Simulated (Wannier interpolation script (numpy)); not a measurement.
# How Au turns charge current into spin current

Gold (Au) in the cubic space group Fm3̄m; a = 4.070 Å. The run is a PBE calculation with spin–orbit coupling in Quantum ESPRESSO; Wannier functions (6 × 6 × 6 k-points) carry it to the 132 × 132 × 132 points of the sum, with Fermi occupations at 300 K. Here σ^z_xy means spin along z carried along x by a field along y, in units of (ħ/e) S/cm; papers that use ħ/2e print twice the number. In this cubic crystal one number holds for every such set of perpendicular axes, up to the sign.

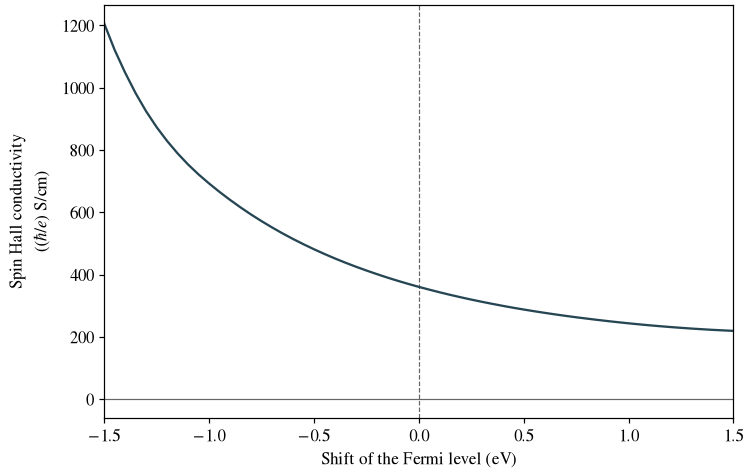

**How large is the spin Hall conductivity at the Fermi level?** 361 (ħ/e) S/cm.

**Does the sign change within the plot, and where?** No.

**Would a small change of filling matter?** Somewhat: within ±0.1 eV the value runs from 343 to 380 (ħ/e) S/cm.

The unnamed code, with its own potentials, gives 368 (ħ/e) S/cm for the same cell. The shift moves the filling alone; the bands stay those of the pure crystal. What impurities add to the effect isn't part of this sum.

Measured cost of this study's runs, whether or not they are used above (PBE, spin-orbit, Au, 1 atom, cutoff 884.4 eV), on shared hosts:

| program | run | k-mesh | hardware | wall time |
| --- | --- | --- | --- | --- |
| Quantum ESPRESSO's pw.x | SCF | 9×9×9 | 4 MPI ranks of Arm Neoverse N1 | 16 s |
| Quantum ESPRESSO's pw.x | states at fixed density | 6×6×6 | 4 MPI ranks of Arm Neoverse N1 | 1.7 min |
| Wannier interpolation script | sums over meshes up to 132×132×132 | 6×6×6 | 4 threads of Arm Neoverse N1 | 52 s |

Each time is that of one step. Some steps read the files of earlier runs, which need not all be listed here.
